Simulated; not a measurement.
## HgS (P3_221): the HSE06 gap against the k mesh of the hybrid

Aim: see how gap, energy and time of HgS (P3_221) follow the k mesh of the hybrid.

Program: the unnamed code. Level of theory: DFT, HSE06, plane waves, PAW. Results are calculated unless marked as measured.

## 1. Set-up

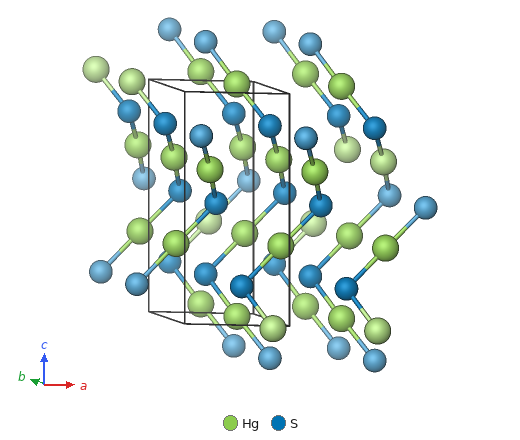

Start, viewed slightly off an axis; mercury green, sulfur blue. 2×2×1 cells are drawn. Some periodic images of atoms are drawn too.

Coordinates:

```cif
data_structure
_symmetry_space_group_name_H-M 'P 1'
_symmetry_Int_Tables_number 1
_cell_length_a 4.4307
_cell_length_b 4.4307
_cell_length_c 9.7456
_cell_angle_alpha 90.000
_cell_angle_beta 90.000
_cell_angle_gamma 120.000
_cell_volume 165.69
loop_
_atom_site_label
_atom_site_type_symbol
_atom_site_fract_x
_atom_site_fract_y
_atom_site_fract_z
_atom_site_occupancy
Hg1 Hg 0.24155 0.00000 0.66667 1
Hg2 Hg 0.75845 0.75845 0.00000 1
Hg3 Hg 0.00000 0.24155 0.33333 1
S4 S 0.54349 0.00000 0.16667 1
S5 S 0.45651 0.45651 0.50000 1
S6 S 0.00000 0.54349 0.83333 1
```

The cell and positions are those that the Materials Project relaxed with its own functionals (PBE, PBE+U or r2SCAN), kept fixed. Spin-orbit coupling is left out unless a step names it. The default PAW set here is soft_2. Its files were made with PBE.

## 2. k mesh of the hybrid: 3×3×2

Contents of input.yaml:

```yaml
crystal:
  lattice:
    - [4.4307081365, 0.0, 0.0]
    - [-2.2153540683, 3.837105803, 0.0]
    - [0.0, 0.0, 9.745591]
  atoms:
    - { symbol: Hg, position: [0.24155, 0.0, 0.66666667] }
    - { symbol: Hg, position: [0.75845, 0.75845, 0.0] }
    - { symbol: Hg, position: [0.0, 0.24155, 0.33333333] }
    - { symbol: S, position: [0.543488, 0.0, 0.16666667] }
    - { symbol: S, position: [0.456512, 0.456512, 0.5] }
    - { symbol: S, position: [0.0, 0.543488, 0.83333333] }
kpoints:
  mp_grid: { grid: [3, 3, 2] }
  band_path:
    path:
      - [0.0, 0.0, 0.0]
      - [0.5, 0.0, 0.0]
      - [0.33333333, 0.33333333, 0.0]
      - [0.0, 0.0, 0.5]
      - [0.5, 0.0, 0.5]
      - [0.33333333, 0.33333333, 0.5]
      - [0.0, 0.0, 0.3]
    npoints: 1
hamiltonian:
  xc: hse06
scf:
  occupations: { method: fixed }
  n_extra_bands: 6
output:
  eigenvalues: true
```

The run is started by

```bash
> dft run input.yaml --threads 3 --pin off --max-ram 64512MiB --backend cuda --events-out ev --progress --plain --runs-dir out --devices 1 --max-vram 24GiB  # rebuilt from the run's record
```

Numbers of over 12 decimals in the logs are rounded to 6 here.

The program printed:

```text
scf.n_extra_bands = 6 over 39 filled bands (N_el = 78.0): the run solves 45 bands
GPUs: using 1 of 1 available (devices: 1).
Engine: dft, x86_64-unknown-linux-gnu
Pseudopotentials: kind: paw
Pseudopotential: Hg, paw, valence charge 20, recommended cutoff 420 eV (normal), Hg.paw
Pseudopotential: S, paw, valence charge 6, recommended cutoff 420 eV (normal), S.paw
Functional definition: HSE06
  parameter a = 0.25
  parameter omega = 0.11/bohr
  exchange = pbe_x - a*pbe_x_sr(omega) + a*exact_x_sr(omega)
  correlation = pbe_c
davidson cushion auto → on  (no smearing: the cushion is to keep the highest requested band from converging to the state above it; pin scf.eigensolver.cushion to override)
device memory: the entry about to start is reckoned to put 2.5 GiB on a device that reports 73.0 GiB free (of which the cap on the GPU budget leaves the run 24.0 GiB)
GPU FFT provider: cuFFT
GPU libraries: cuBLAS 13.8.2, cuFFT 12.4.0, cuSOLVER 12.3.4
Crystal: 6 atoms, lattice volume = 165.686 Å³
Basis set: ecut = 420 eV, 3267 PW (Γ)
Bands: 45, of which v1, the nominal top of the filled ones, is band 39 counted from 1 (38 counted from 0)
Symmetry: 6 space group operations
Space group: P3221 (ITA 154), of the structure as read, at distance tolerance 5.5e-5 Å
k-points: 6 of 18 (time reversal used)
Non-local potential: Hg, projectors of the file, l = 0: 3, l = 1: 2, l = 2: 2, l = 3: 1
Non-local potential: S, projectors of the file, l = 0: 2, l = 1: 2, l = 2: 2
PAW form: soft (Blöchl's): semilocal exchange-correlation on the pseudo side does not see the compensation charge
PAW frozen core: Hg, regenerated for the run's functional, and the local potential with it (the file was generated under x = pbe(κ = 0.804, μ = 0.219515), c = pbe(β = 0.066725))
PAW frozen core: S, regenerated for the run's functional, and the local potential with it (the file was generated under x = pbe(κ = 0.804, μ = 0.219515), c = pbe(β = 0.066725))
PAW one-centre angular grid: Hg, 590 points (default); XC on 64 Gauss nodes
PAW one-centre angular grid: S, 110 points (default); XC on 64 Gauss nodes
Initial density: superposition of atomic densities (neutral atoms: chi_scale 0, normalization atom), corrected by the library's trained network
Initial wavefunctions: pseudopotential atomic-orbital guess
GPU buffer pool allocated for 64800 grid points (all kernels)
GPU transforms: local potential and band sums: pruned to the plane-wave sphere, on 30×30×72
Functional: x = pbe(κ = 0.804, μ = 0.219515), c = pbe(β = 0.066725), warm-up for x = pbe(κ = 0.804, μ = 0.219515) + 0.25 (exact − pbe) at short range (hse, ω = 0.207870 Å⁻¹), c = pbe(β = 0.066725); HSE06 as pw.x's `hse` composes it (authors' and Libxc's form: `xc: wpbeh`)
SCF iter   1: F=—  HF=-44147.410859 eV  |F-HF|=—  |Δ(HF+E_count)|=         —  Δρ=2.63e-3  dr2=1.05e-2  ethr=1.77e-3  ⟨swp⟩=9.2  Hψ=1180  notcnv=0
preconditioner: auto → none  [insulator: Δε(μ)=1.710 eV  Ē_g=9.281 eV  n_scr=36 (ndim 8)  ℏωp=21.2 eV  f_vac=0.078]
SCF iter   2: F=—  HF=-44147.410109 eV  |F-HF|=—  |Δ(HF+E_count)|=   7.50e-4  Δρ=1.04e-3  dr2=2.12e-3  ethr=1.35e-5  ⟨swp⟩=4.0  Hψ=867  notcnv=0
iter 3 solved again at ethr=1.71e-7 eV; its pass at ethr=2.72e-6 eV (dr2=1.34e-4 eV) is discarded
SCF iter   3: F=-44147.409921 eV  HF=-44147.409720 eV  |F-HF|=2.01e-4  |Δ(HF+E_count)|=   3.88e-4  Δρ=4.64e-4  dr2=1.34e-4  ethr=1.71e-7  ⟨swp⟩=2.0  Hψ=1356  notcnv=0
SCF 1 stopped early in 3 iterations: F = -44147.409921 eV  dr2 = 1.34e-4
  greatest PAW one-centre occupation: 1.000 electrons in one spin orbital (limit 2), on the Hg atom at site 2 (counted from 0), in its partial waves of l = 0
device memory: the entry about to start is reckoned to put 3.1 GiB on a device that reports 72.9 GiB free (of which the cap on the GPU budget leaves the run 24.0 GiB)
GPU FFT provider: cuFFT
GPU libraries: cuBLAS 13.8.2, cuFFT 12.4.0, cuSOLVER 12.3.4
Initial density: handed on by an earlier stage of this run
[...]
SCF iter   2: F=—  HF=-44158.948789 eV  |F-HF|=—  |Δ(HF+E_count)|=   2.36e-2  Δρ=3.15e-3  dr2=1.04e-2  ethr=1.72e-6  ⟨swp⟩=4.0  Hψ=1033  notcnv=0
SCF iter   3: F=—  HF=-44158.975562 eV  |F-HF|=—  |Δ(HF+E_count)|=   2.68e-2  Δρ=2.05e-3  dr2=3.79e-3  ethr=1.72e-6  ⟨swp⟩=4.0  Hψ=951  notcnv=0
SCF iter   4: F=—  HF=-44158.974484 eV  |F-HF|=—  |Δ(HF+E_count)|=   1.08e-3  Δρ=5.96e-4  dr2=3.22e-4  ethr=1.72e-6  ⟨swp⟩=3.0  Hψ=759  notcnv=0
SCF iter   5: F=—  HF=-44158.974999 eV  |F-HF|=—  |Δ(HF+E_count)|=   5.16e-4  Δρ=2.15e-4  dr2=6.10e-5  ethr=3.40e-7  ⟨swp⟩=3.3  Hψ=682  notcnv=0
SCF iter   6: F=-44158.974982 eV  HF=-44158.974982 eV  |F-HF|=2.62e-7  |Δ(HF+E_count)|=   1.70e-5  Δρ=2.89e-5  dr2=4.71e-6  ethr=7.31e-8  ⟨swp⟩=3.0  Hψ=751  notcnv=0
SCF 2 stopped early in 6 iterations: F = -44158.974982 eV  dr2 = 4.71e-6
  greatest PAW one-centre occupation: 1.001 electrons in one spin orbital (limit 2), on the Hg atom at site 2 (counted from 0), in its partial waves of l = 0
hybrid outer 1: dexx = +3.302e-2 eV, tail = 8.86e-5 eV
GPU FFT provider: cuFFT
GPU libraries: cuBLAS 13.8.2, cuFFT 12.4.0, cuSOLVER 12.3.4
GPU buffer pool allocated for 64800 grid points (all kernels)
GPU transforms: local potential and band sums: pruned to the plane-wave sphere, on 30×30×72
Exchange kernel: α = 0.2500, screened, ω = 0.2079 Å⁻¹, Wigner–Seitz truncation, v(0) = 1011.0093 eV·Å³, q-mesh 3×3×2, nearest image of the exchange supercell L = 13.29 Å, pair-density grid 20×20×45, without the augmentation charges, whose exchange is taken in its separable form by FFT convolution over the k-point mesh (sized by the pseudopotential files, 27×27×72 at the most), smooth part of the exact exchange by density-matrix convolution in up to 1.73 GiB of GPU memory as planned if the GPU has room (build and FFT work areas not counted)
Frozen-core exchange: fock
SCF iter   1: F=—  HF=-44158.975002 eV  |F-HF|=—  |Δ(HF+E_count)|=         —  Δρ=5.70e-5  dr2=2.09e-6  ethr=5.68e-7  ⟨swp⟩=3.0  Hψ=677  notcnv=0
preconditioner: auto → none  [insulator: Δε(μ)=2.634 eV  Ē_g=11.015 eV  n_scr=36 (ndim 8)  ℏωp=21.2 eV  f_vac=0.082]
iter 2 solved again at ethr=2.03e-10 eV; its pass at ethr=2.55e-9 eV (dr2=1.59e-7 eV) is discarded
SCF iter   2: F=—  HF=-44158.975002 eV  |F-HF|=—  |Δ(HF+E_count)|=   5.86e-7  Δρ=1.91e-5  dr2=2.44e-7  ethr=2.03e-10  ⟨swp⟩=2.2  Hψ=1318  notcnv=0
SCF iter   3: F=-44158.975002 eV  HF=-44158.975002 eV  |F-HF|=9.44e-9  |Δ(HF+E_count)|=   4.76e-7  Δρ=2.44e-6  dr2=1.33e-8  ethr=2.03e-10  ⟨swp⟩=4.5  Hψ=818  notcnv=0  defer=4
SCF 3 converged in 3 iterations: F = -44158.975002 eV  dr2 = 1.33e-8
hybrid outer 2: dexx = +1.052e-6 eV, tail = 8.07e-8 eV, Δε = 1.76e-3 eV (about 5.45e-5 eV left of the loop's levels)
device memory: the entry about to start is reckoned to put 1.0 GiB on a device that reports 72.9 GiB free (of which the cap on the GPU budget leaves the run 24.0 GiB)
NSCF: frozen V_eff on 7 k-points
hybrid SCF converged: 2 outer / 9 inner (+3 warm-up), last move |dexx| = 1.05e-6 eV, tail = 8.07e-8 eV
Stability not checked: this state was not tested for a lower state beside it, because the functional holds exact exchange (a hybrid, or Hartree-Fock), whose exchange loop this test does not read (fock_operator; see scf.lower_state_search)
Free energy (F): -44158.975003 eV
Frozen-core exchange: fock
Harris-Foulkes:  -44158.975003 eV  (|F-HF|=9.44e-9)
Internal energy: -44158.975003 eV  (E = F + TS)
E sigma→0 (E₀):  -44158.975003 eV
Fermi energy:    5.795343 eV
--- Per-component energies (eV) ---
  E_band       = -1756.483577
  E_kinetic    = 2123.927017
  E_local      = -10653.091120  (includes V_loc(G=0)·N_el)
  E_nonlocal   = 310.300366
  E_hartree    = 4515.552254
  E_xc         = -757.891274
  E_vxc        = -828.940154  (∫ρ·V_xc dr)
  E_exx        = -266.298622  (= α·E_x^exact, valence–valence)
  E_paw        = -31569.717604  (= ΣΔE_a)
  E_vpaw       = -1207.193537  (= ΣTr[D̂ρ^β])
  E_aug_tail   = 0.002810  (compensation charges beyond the density's cutoff)
  E_ewald      = -7855.982503
  E_core_change = -5.776325  (= ΣΔE_core)
  E_smearing   = -0.000000  (= −TS)
  E_closure    = 0.000000  (closes the sum)
  Σ components = -44158.975003   (vs F -44158.975003, Δ=0.00e0)
--- Band table (eV; the first three rows and the last of 6) ---
  k-point 0: bands = [... 35 lower, 4.6414, 5.6685, 5.7881, 5.7881, 8.4289, 10.3044, 10.3044, 11.7257, ... 2 higher]
  k-point 1: bands = [... 35 lower, 4.7291, 5.7354, 5.7953, 5.7953, 9.3265, 9.3265, 9.9867, 11.6903, ... 2 higher]
  k-point 2: bands = [... 35 lower, 4.4083, 4.9407, 5.3213, 5.5399, 9.5281, 9.9671, 10.5469, 10.6605, ... 2 higher]
  k-point 5: bands = [... 35 lower, 4.0927, 4.4350, 4.4350, 5.3210, 9.9865, 10.4307, 10.4307, 11.7573, ... 2 higher]
```

Wall time 8.6 s (1 × NVIDIA H100 80GB HBM3 (shared by 3 runs) with 3 threads of AMD EPYC 7R13 (Zen 3), shared host); peak memory 1.2 GiB; 15 s of CPU time.

This step gave:

```yaml
gap: 2.614 eV
valence_top_at: k = (0.000, 0.000, 0.300)
conduction_bottom_at: Γ
least_direct_gap: 2.641 eV
exact_exchange_fraction: 0.25
```

The gap is indirect, with the least direct gap 0.03 eV higher.

## 3. k mesh of the hybrid: 6×6×2

input.yaml: that of step 2 with these lines changed.

```diff
@@ -13,3 +13,3 @@
 kpoints:
-  mp_grid: { grid: [3, 3, 2] }
+  mp_grid: { grid: [6, 6, 2] }
   band_path:
@@ -31 +31,5 @@
   eigenvalues: true
+  write_density: true
+  write_potential: true
+  elf: true
+  volumetric_format: npy
```

The program printed:

```text
[...]
GPUs: using 1 of 1 available (devices: 1).
[...]
GPU FFT provider: cuFFT
GPU libraries: cuBLAS 13.8.2, cuFFT 12.4.0, cuSOLVER 12.3.4
Crystal: 6 atoms, lattice volume = 165.686 Å³
Basis set: ecut = 420 eV, 3267 PW (Γ)
Bands: 45, of which v1, the nominal top of the filled ones, is band 39 counted from 1 (38 counted from 0)
Symmetry: 6 space group operations
[...]
k-points: 14 of 72 (time reversal used)
[...]
Fermi energy:    5.790859 eV
[...]
--- Band table (eV; the first three rows and the last of 14) ---
  k-point 0: bands = [... 35 lower, 4.6368, 5.6622, 5.7849, 5.7849, 8.4164, 10.2933, 10.2933, 11.7202, ... 2 higher]
  k-point 1: bands = [... 35 lower, 4.7239, 5.7322, 5.7909, 5.7909, 9.3149, 9.3149, 9.9754, 11.6844, ... 2 higher]
  k-point 2: bands = [... 35 lower, 4.8117, 5.2814, 5.5078, 5.7321, 8.8550, 10.5424, 10.7512, 11.1953, ... 2 higher]
  k-point 13: bands = [... 35 lower, 4.0809, 4.4250, 4.4250, 5.3130, 9.9793, 10.4250, 10.4250, 11.7538, ... 2 higher]
[key lines of the parts left out:]
Free energy (F): -44159.024342 eV
```

Run time: 18 s. Hardware: 1 × NVIDIA H100 80GB HBM3 (shared by 3 runs) with 3 threads; peak memory 1.5 GiB; 36 s of CPU time.

Numbers from this step:

| Quantity | Value |
| --- | --- |
| gap | 2.606 eV |
| valence top at | k = (0.000, 0.000, 0.300) |
| conduction bottom at | Γ |
| least direct gap | 2.631 eV |

The gap is 2.606 eV, −0.009 eV from the run before at this level.

## 4. The series

Differences are against the last row; a negative gap means that bands overlap, and a run with a band path holds that path's time. Times are wall times on 1 × NVIDIA H100 80GB HBM3 (shared by 3 runs) with 3 threads of AMD EPYC 7R13 (Zen 3), shared host, good to a factor of about two.

| k mesh of the hybrid | gap (eV) | direct gap (eV) | gap error (eV) | energy error (meV/atom) | irreducible k | time |
| --- | --- | --- | --- | --- | --- | --- |
| 3×3×2 | 2.614 | 2.641 | +0.009 | +8.2 | 6 | 8.6 s |
| 6×6×2 | 2.606 | 2.631 | +0.000 | +0.0 | 14 | 18 s |

## 5. Results

| Quantity | Value |
| --- | --- |
| 3×3×2 | 2.614 eV |
| 6×6×2 | 2.606 eV |

What this shows: The gap holds to 0.02 eV from 3×3×2 on, the cheapest setting tried. At 3×3×2 the gap is off by +0.009 eV and the energy by +8 meV/atom. The gap is read over the mesh and added points near the edges, so meshes differ mainly through the density and, for a hybrid, the exchange operator.

[Paths, hosts, dates, memory and timing lines, banners, echoed tables and standing remarks are left out of the program output.]

[Logs are printed without paths, hosts, clocks, repeated set-up lines and the standing remarks that a program may print on its own settings, such as how far it seeks lower states.]

[Runs of the session that timed out or met a known fault of the program may be left out.]

[Cells called generated may have been cut or substituted from an entry of the Crystallography Open Database or the Materials Project.]

[Hosts, paths, dates, database ids (printed as entryN), source tags and the programs' standing remarks are cut or masked in the printed files.]
